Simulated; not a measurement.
## Run report: C₄H₂F₄, single-point calculation

- system: C₄H₂F₄
- method: RKS B97/cc-pVTZ-DK

Some settings of this run were made unusual or wrong on purpose. The geometry comes from this level: PBE0-D4/def2-TZVP. Figures and captions count atoms from 1; the log counts them from 0 in places.

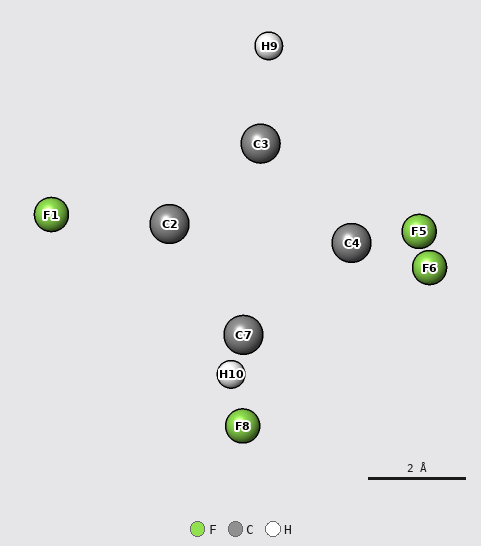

Fig. 1: The structure as given in the input (ball-and-stick view, seen on its broad side; atoms are numbered from 1 in the order of the input). Sticks are drawn by distance; a stretched bond gets none, so the picture shows separate pieces.

**Outcome**

- outcome: converged
- total energy: −15015.5386 eV
- SCF solution under orbital rotations: stable
- largest force (length of the vector): 3.155 eV/Å
- dipole moment: 7.86 D
- hardware: 4 threads of Arm Neoverse V2, 23 GiB of memory available, shared host
- wall time: 34 s (CPU time 2.1 min)
- peak memory: 1.6 GiB

**What went wrong**

This input holds a deliberate fault: the coordinates are scaled as if typed in the wrong unit. The program still converged, but the numbers can't be taken as results for the intended system.

**Input**
```yaml
crystal:
  periodic: [false, false, false]
  atoms:
    - {symbol: F, position_ang: [-3.300533, -0.203447, 3.118612]}
    - {symbol: C, position_ang: [-1.617277, 0.050234, 1.330282]}
    - {symbol: C, position_ang: [-1.479967, 1.498793, -0.722838]}
    - {symbol: C, position_ang: [1.039868, 0.396096, -1.380554]}
    - {symbol: F, position_ang: [1.178594, -0.799918, -3.634470]}
    - {symbol: F, position_ang: [3.029474, 1.972290, -1.260666]}
    - {symbol: C, position_ang: [0.789530, -1.384042, 0.952373]}
    - {symbol: F, position_ang: [2.588955, -1.098440, 2.768977]}
    - {symbol: H, position_ang: [-2.688760, 2.859228, -1.645391]}
    - {symbol: H, position_ang: [0.617528, -3.387358, 0.479153]}
basis:
  gaussian: {orbitals: cc-pVTZ-DK}
hamiltonian: {xc: {name: B97}, pseudopotentials: {relativity: scalar}}
accuracy: high
output: {forces: true}
```

Command:
```bash
dft run in.yaml --threads 4 --pin off --events-out ev --progress --plain --max-ram 11315MiB
```

**Log**
```
Functional definition: B97
  name "B97"
  cite "Becke, J. Chem. Phys. 107, 8554 (1997) doi:10.1063/1.475007"
  parameter cx = 0.1943
  parameter cx0 = 0.8094
  parameter cx1 = 0.5073
  parameter cx2 = 0.7481
  parameter css0 = 0.1737
  parameter css1 = 2.3487
  parameter css2 = -2.4868
  parameter cos0 = 0.9454
  parameter cos1 = 0.7471
  parameter cos2 = -4.5961
  exchange = spin_sum(e_x_unif_s*poly(b97_u_x, cx0, cx1, cx2)) + cx*exact_x
  correlation = spin_sum(e_c_pw_same_spin*poly(b97_u_same, css0, css1, css2))
      + integral(e_c_pw_opposite_spin*poly(b97_u_opposite, cos0, cos1, cos2))
4192 factors; integrals over basis functions are off by at most 9.2e-8 eV
mean field evaluation 1: about -14979.5850 eV, gradient 1.1e2 eV
mean field evaluation 2: about -13254.1461 eV, gradient 4.8e2 eV
mean field evaluation 4: about -14002.4221 eV, gradient 4.4e2 eV
mean field evaluation 8: about -15008.0910 eV, gradient 5.1e1 eV
mean field evaluation 16: about -15015.5386 eV, gradient 2.1e-3 eV
mean field evaluation 32: about -15014.8981 eV, gradient 7.0e0 eV
mean field -15015.53863473 eV, -551.8108669285 hartree, gradient 2.2e-8 eV, S^2 0.000000; 6 other end points of the search recorded, 0 dependent functions left out
the calculation of the forces begins
reference -15015.53863734 eV, -551.8108670247 hartree; 31, 31 occupied and 237, 237 virtual orbitals, 4192 factors
Total energy: -15015.53863734 eV, -551.8108670247 hartree
Relativity: scalar
Atom 0 at    -3.300533    -0.203447     3.118612 Å, force     1.929728     0.400567    -2.190365 eV/Å
Atom 1 at    -1.617277     0.050234     1.330282 Å, force    -1.215235     0.288689     0.521432 eV/Å
Atom 2 at    -1.479967     1.498793    -0.722838 Å, force    -0.901310     0.700412    -0.274434 eV/Å
Atom 3 at     1.039868     0.396096    -1.380554 Å, force     1.548674     0.421228    -1.541433 eV/Å
Atom 4 at     1.178594    -0.799918    -3.634470 Å, force    -0.236253     1.262705     2.388119 eV/Å
Atom 5 at     3.029474     1.972290    -1.260666 Å, force    -2.219002    -1.634575    -0.138346 eV/Å
Atom 6 at     0.789530    -1.384042     0.952373 Å, force     0.867040    -1.976235     0.567826 eV/Å
Atom 7 at     2.588955    -1.098440     2.768977 Å, force    -1.810707    -0.368768    -1.770863 eV/Å
Atom 8 at    -2.688760     2.859228    -1.645391 Å, force     1.707857    -2.112668     1.579852 eV/Å
Atom 9 at     0.617528    -3.387358     0.479153 Å, force     0.329209     3.018645     0.858212 eV/Å
Dipole moment:    -1.580244     0.146063    -0.398578 e Å
```
